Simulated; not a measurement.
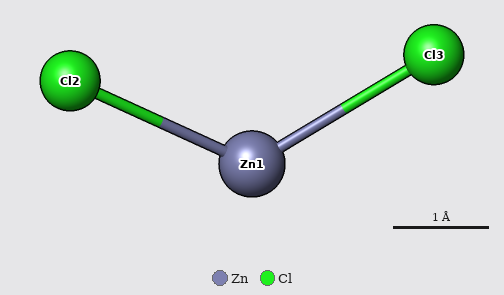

**Figure 1.** The structure as given in the input (ball-and-stick view, seen at a tilt; atoms are numbered from 1 in the order of the input). Sticks mark near contacts. Bond lengths as drawn: Cl–Zn 2.27 to 2.28 Å.

# Molecular dynamics of ZnCl₂ (charge −1)

ZnCl₂, charge −1, multiplicity 2, computed with UKS r2SCAN/6-31G*.

The geometry comes from this level: r2SCAN-D4/def2-TZVPD. Figures and captions count atoms from 1; the log counts them from 0 in places.

### The program's output
```
Functional definition: r2SCAN
  name "r2SCAN"
  cite "Furness, Kaplan, Ning, Perdew & Sun, J. Phys. Chem. Lett. 11, 8208 (2020) doi:10.1021/acs.jpclett.0c02405"
  cite "Furness, Kaplan, Ning, Perdew & Sun, J. Phys. Chem. Lett. 11, 9248 (2020) doi:10.1021/acs.jpclett.0c03077"
  parent r2scan
  parameter k0 = 0.174
  parameter k1 = 0.065
  parameter a1 = 4.9479
  exchange = r2scan_x(k0 = k0, k1 = k1, a1 = a1)
  correlation = r2scan_c
these checks for a lower state are left out or cut short: starts
836 factors; their error is unknown
mean field evaluation 1: about -73456.1034 eV, gradient 1.9e1 eV
mean field evaluation 2: about -73455.4116 eV, gradient 3.0e1 eV
mean field evaluation 4: about -73457.0619 eV, gradient 7.3e-1 eV
mean field evaluation 8: about -73457.0402 eV, gradient 1.1e-2 eV
mean field -73457.04023844 eV, -2699.4964377924 hartree, gradient 2.8e-5 eV, S^2 0.752118; 0 other end points of the search recorded, 0 dependent functions left out
the calculation of the forces begins
reference -73457.04025351 eV, -2699.4964383461 hartree; 33, 32 occupied and 41, 42 virtual orbitals, 836 factors
md step     0: t =     0.00 fs  T =   333.3 K  F+E_penalty+E_count = -73457.04023844 eV  E_kin = 0.129260 eV  (28 SCF iters)
these checks for a lower state are left out or cut short: starts, cluster_reference, orbital_swaps, neighbouring_geometries, increment
836 factors; their error is unknown
mean field evaluation 16: about -73457.0656 eV, gradient 1.4e-1 eV
mean field -73457.04120291 eV, -2699.4964732360 hartree, gradient 1.8e-5 eV, S^2 0.752112; 0 other end points of the search recorded, 0 dependent functions left out
[... from here on the field's lines of each further geometry are left out, up to the last ...]
md step     1: t =     1.00 fs  T =   297.5 K  F+E_penalty+E_count = -73457.04120291 eV  E_kin = 0.115379 eV  (27 SCF iters)
md step     2: t =     2.00 fs  T =   345.5 K  F+E_penalty+E_count = -73457.04168631 eV  E_kin = 0.133982 eV  (27 SCF iters)
md step     3: t =     3.00 fs  T =   323.4 K  F+E_penalty+E_count = -73457.04184059 eV  E_kin = 0.125405 eV  (28 SCF iters)
md step     4: t =     4.00 fs  T =   323.4 K  F+E_penalty+E_count = -73457.04170703 eV  E_kin = 0.125410 eV  (28 SCF iters)
md step     5: t =     5.00 fs  T =   324.7 K  F+E_penalty+E_count = -73457.04122124 eV  E_kin = 0.125894 eV  (28 SCF iters)
md step     6: t =     6.00 fs  T =   320.6 K  F+E_penalty+E_count = -73457.04031920 eV  E_kin = 0.124326 eV  (27 SCF iters)
md step     7: t =     7.00 fs  T =   280.5 K  F+E_penalty+E_count = -73457.03897364 eV  E_kin = 0.108765 eV  (28 SCF iters)
md step     8: t =     8.00 fs  T =   280.1 K  F+E_penalty+E_count = -73457.03721694 eV  E_kin = 0.108600 eV  (28 SCF iters)
md step     9: t =     9.00 fs  T =   334.6 K  F+E_penalty+E_count = -73457.03485040 eV  E_kin = 0.129752 eV  (28 SCF iters)
md step    10: t =    10.00 fs  T =   321.8 K  F+E_penalty+E_count = -73457.03180636 eV  E_kin = 0.124779 eV  (28 SCF iters)
md step    11: t =    11.00 fs  T =   418.0 K  F+E_penalty+E_count = -73457.02793218 eV  E_kin = 0.162077 eV  (35 SCF iters)
md step    12: t =    12.00 fs  T =   415.7 K  F+E_penalty+E_count = -73457.02320311 eV  E_kin = 0.161208 eV  (35 SCF iters)
md step    13: t =    13.00 fs  T =   465.3 K  F+E_penalty+E_count = -73457.01774442 eV  E_kin = 0.180420 eV  (35 SCF iters)
md step    14: t =    14.00 fs  T =   388.1 K  F+E_penalty+E_count = -73457.01177002 eV  E_kin = 0.150484 eV  (35 SCF iters)
the calculation of the forces begins
reference -73457.00570972 eV, -2699.4951688853 hartree; 33, 32 occupied and 41, 42 virtual orbitals, 836 factors
these checks for a lower state are left out or cut short: starts
836 factors; their error is unknown
mean field -73457.00569456 eV, -2699.4951683283 hartree, gradient 1.9e-5 eV, S^2 0.752027; 0 other end points of the search recorded, 0 dependent functions left out
the calculation of the forces begins
reference -73457.00570972 eV, -2699.4951688853 hartree; 33, 32 occupied and 41, 42 virtual orbitals, 836 factors
md step    15: t =    15.00 fs  T =   357.8 K  F+E_penalty+E_count = -73457.00569456 eV  E_kin = 0.138728 eV  (17 SCF iters)
```

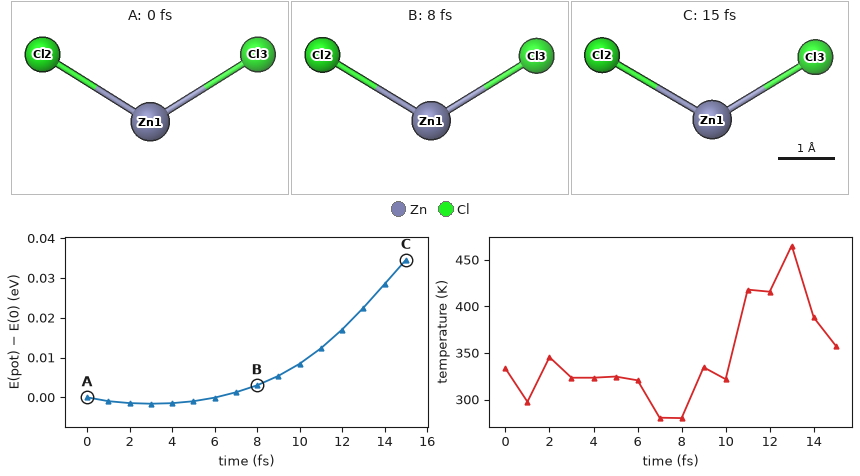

**Figure 2.** Frames of the molecular dynamics (ball-and-stick, seen on its broad side) above the curves, on which the letters mark them. The trajectory kept here has 16 frames over 15 fs. The temperature starts at 333 K, ranges from 280 to 465 K and averages 373 K over the second half. The potential energy ends 0.035 eV above its first value. After an unweighted best fit of the last frame on the first, the root-mean-square displacement is 0.05 Å.

```
Total energy: -73457.00570972 eV, -2699.4951688853 hartree
Atom 0 at     0.180259     0.719651    -0.228686 Å, force     0.496466     0.452231     0.581482 eV/Å
Atom 1 at     0.839096    -0.125838     1.789695 Å, force    -0.052064     0.025508    -0.123878 eV/Å
Atom 2 at    -1.028083    -0.518099    -1.525740 Å, force    -0.444401    -0.477739    -0.457604 eV/Å
Dipole moment:    -0.019885     0.115301    -0.138348 e Å
Checks for a lower state left out: starts
```

### Trajectory as extended XYZ (Å, eV, eV/Å), 16 frames, from step=0 to step=15
```
3
Properties=species:S:1:pos:R:3:forces:R:3 step=0 time_fs=0.0 energy=-73457.04024 temperature=333.3
Zn    0.2156    0.7454   -0.2011   -0.0464  -0.1591   0.0422
Cl    0.8469   -0.1983    1.7702   -0.0334   0.0690  -0.1199
Cl   -1.0625   -0.5472   -1.5691    0.0798   0.0901   0.0777
3
Properties=species:S:1:pos:R:3:forces:R:3 step=1 time_fs=1.0 energy=-73457.04120 temperature=297.5
Zn    0.2141    0.7432   -0.2035   -0.0203  -0.1262   0.0650
Cl    0.8475   -0.1941    1.7699   -0.0325   0.0645  -0.1148
Cl   -1.0600   -0.5473   -1.5650    0.0529   0.0617   0.0498
3
Properties=species:S:1:pos:R:3:forces:R:3 step=2 time_fs=2.0 energy=-73457.04169 temperature=345.5
Zn    0.2129    0.7410   -0.2061    0.0063  -0.0959   0.0909
Cl    0.8487   -0.1895    1.7703   -0.0331   0.0619  -0.1140
Cl   -1.0571   -0.5477   -1.5614    0.0269   0.0340   0.0231
3
Properties=species:S:1:pos:R:3:forces:R:3 step=3 time_fs=3.0 energy=-73457.04184 temperature=323.4
Zn    0.2119    0.7390   -0.2084    0.0336  -0.0642   0.1171
Cl    0.8498   -0.1843    1.7711   -0.0338   0.0589  -0.1131
Cl   -1.0543   -0.5477   -1.5577    0.0002   0.0052  -0.0040
3
Properties=species:S:1:pos:R:3:forces:R:3 step=4 time_fs=4.0 energy=-73457.04171 temperature=323.4
Zn    0.2107    0.7373   -0.2104    0.0604  -0.0314   0.1414
Cl    0.8507   -0.1786    1.7720   -0.0340   0.0550  -0.1107
Cl   -1.0518   -0.5472   -1.5542   -0.0264  -0.0237  -0.0308
3
Properties=species:S:1:pos:R:3:forces:R:3 step=5 time_fs=5.0 energy=-73457.04122 temperature=324.7
Zn    0.2091    0.7359   -0.2124    0.0886   0.0026   0.1673
Cl    0.8512   -0.1727    1.7729   -0.0346   0.0512  -0.1088
Cl   -1.0489   -0.5461   -1.5515   -0.0540  -0.0539  -0.0585
3
Properties=species:S:1:pos:R:3:forces:R:3 step=6 time_fs=6.0 energy=-73457.04032 temperature=320.6
Zn    0.2074    0.7344   -0.2145    0.1191   0.0388   0.1958
Cl    0.8519   -0.1670    1.7737   -0.0355   0.0476  -0.1077
Cl   -1.0460   -0.5446   -1.5492   -0.0836  -0.0864  -0.0882
3
Properties=species:S:1:pos:R:3:forces:R:3 step=7 time_fs=7.0 energy=-73457.03897 temperature=280.5
Zn    0.2058    0.7326   -0.2165    0.1514   0.0763   0.2267
Cl    0.8525   -0.1618    1.7748   -0.0368   0.0441  -0.1076
Cl   -1.0435   -0.5425   -1.5469   -0.1146  -0.1205  -0.1191
3
Properties=species:S:1:pos:R:3:forces:R:3 step=8 time_fs=8.0 energy=-73457.03722 temperature=280.1
Zn    0.2041    0.7310   -0.2183    0.1843   0.1135   0.2592
Cl    0.8522   -0.1569    1.7762   -0.0382   0.0414  -0.1084
Cl   -1.0412   -0.5401   -1.5446   -0.1461  -0.1549  -0.1508
3
Properties=species:S:1:pos:R:3:forces:R:3 step=9 time_fs=9.0 energy=-73457.03485 temperature=334.6
Zn    0.2017    0.7296   -0.2202    0.2208   0.1523   0.2972
Cl    0.8512   -0.1521    1.7779   -0.0404   0.0398  -0.1116
Cl   -1.0389   -0.5376   -1.5423   -0.1804  -0.1921  -0.1856
3
Properties=species:S:1:pos:R:3:forces:R:3 step=10 time_fs=10.0 energy=-73457.03181 temperature=321.8
Zn    0.1988    0.7282   -0.2220    0.2607   0.1937   0.3399
Cl    0.8500   -0.1477    1.7799   -0.0430   0.0389  -0.1162
Cl   -1.0364   -0.5350   -1.5398   -0.2177  -0.2326  -0.2238
3
Properties=species:S:1:pos:R:3:forces:R:3 step=11 time_fs=11.0 energy=-73457.02793 temperature=418.0
Zn    0.1955    0.7267   -0.2236    0.3049   0.2407   0.3864
Cl    0.8483   -0.1434    1.7818   -0.0452   0.0374  -0.1193
Cl   -1.0341   -0.5321   -1.5367   -0.2598  -0.2781  -0.2671
3
Properties=species:S:1:pos:R:3:forces:R:3 step=12 time_fs=12.0 energy=-73457.02320 temperature=415.7
Zn    0.1916    0.7250   -0.2251    0.3526   0.2932   0.4349
Cl    0.8462   -0.1391    1.7835   -0.0467   0.0346  -0.1202
Cl   -1.0323   -0.5290   -1.5333   -0.3059  -0.3278  -0.3147
3
Properties=species:S:1:pos:R:3:forces:R:3 step=13 time_fs=13.0 energy=-73457.01774 temperature=465.3
Zn    0.1874    0.7229   -0.2262    0.4016   0.3493   0.4832
Cl    0.8438   -0.1348    1.7853   -0.0478   0.0305  -0.1191
Cl   -1.0308   -0.5256   -1.5303   -0.3538  -0.3798  -0.3641
3
Properties=species:S:1:pos:R:3:forces:R:3 step=14 time_fs=14.0 energy=-73457.01177 temperature=388.1
Zn    0.1835    0.7209   -0.2273    0.4503   0.4043   0.5318
Cl    0.8413   -0.1304    1.7872   -0.0492   0.0267  -0.1189
Cl   -1.0294   -0.5217   -1.5279   -0.4012  -0.4310  -0.4129
3
Properties=species:S:1:pos:R:3:forces:R:3 step=15 time_fs=15.0 energy=-73457.00569 temperature=357.8
Zn    0.1803    0.7197   -0.2287    0.4965   0.4522   0.5815
Cl    0.8391   -0.1258    1.7897   -0.0521   0.0255  -0.1239
Cl   -1.0281   -0.5181   -1.5257   -0.4444  -0.4777  -0.4576
```

This output came from the following input.

### Input file
```yaml
crystal:
  periodic: [false, false, false]
  atoms:
    - {symbol: Zn, position_ang: [0.215598, 0.745446, -0.201085]}
    - {symbol: Cl, position_ang: [0.846875, -0.198263, 1.770213]}
    - {symbol: Cl, position_ang: [-1.062474, -0.547183, -1.569137]}
basis:
  gaussian: {orbitals: "6-31G*"}
total_charge: -1
magnetization: {spin_polarized: true, initial_magnetization: 1}
hamiltonian: {xc: {name: r2SCAN}}
md: {timestep: 1 fs, n_steps: 15, ensemble: nvt_langevin, temperature: 500, initial_velocities: maxwell_boltzmann, friction: 0.01, seed: 880}
scf: {omitted_lower_state_checks: [starts]}
```

Run as:
```bash
dft run in.yaml --threads 4 --pin off --events-out ev --progress --plain --max-ram 3916MiB
```

### Key numbers

| quantity | value |
| --- | --- |
| outcome | finished |
| mean temperature over the second half | 373 K |
| trajectory | 15 steps, 15 fs |
| ensemble | nvt_langevin |
| temperature in the input | 500 K |
| time step | 1 fs |
| potential energy (last step) | −73457.0057 eV |
| ⟨S²⟩ (last step) | 0.752 |
| SCF solution under orbital rotations (last step) | stable |
| largest force (length of the vector) (last step) | 0.888 eV/Å |
| hardware | 4 threads of Arm Neoverse V1, 23 GiB of memory available, shared host |
| wall time | 37 s (CPU time 2.3 min) |
| peak memory | 0.19 GiB |

So short a trajectory is not equilibrated. The logged temperature at the start can lie below the typed one, since it is counted over all degrees of freedom.
